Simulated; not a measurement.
# Dielectric function of Be₂C

Be₂C (space group Fm3̄m, No. 225), a = 4.330 Å. The response was computed with PBE, from independent transitions between the bands, on a mesh of 8 × 8 × 8 k-points, with Gaussian lines of 0.25 eV full width.

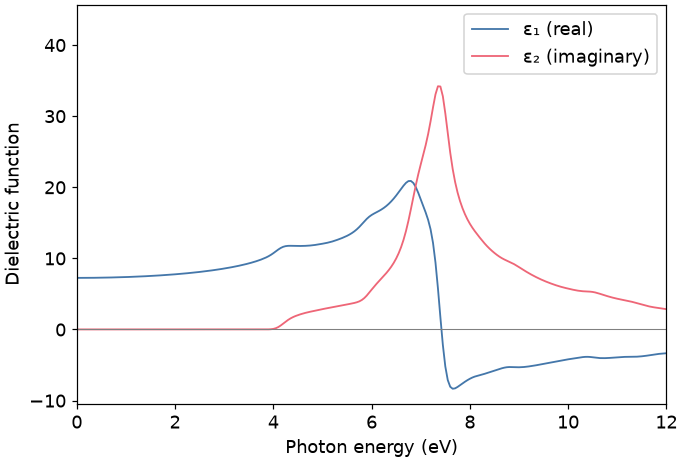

The curve of ε₁ starts from ε∞ = 7.25, which gives a refractive index of 2.69 for light well below the gap. ε₂ is largest at 7.3 eV, where it reaches 34.2. ε₁ turns negative at 7.4 eV. The smallest vertical gap on the mesh is 4.14 eV.

Small bumps, above all near the onset, can be left over from the k-mesh. Excitons are missing, so measured absorption is stronger near its onset. Local fields are left out too. The smallest gap of all, 1.31 eV on the mesh, is indirect; the weak absorption that sets in there needs phonons and is missing here. PBE as a rule gives too small gaps, so direct absorption probably starts at a higher energy in the real crystal.

Measured cost: 1.2 s on 4 threads of Arm Neoverse V2, shared host (SCF and optical response, PBE, Be2C, 3 atoms, k-mesh 9×9×9, cutoff 420 eV, dense mesh 8×8×8).
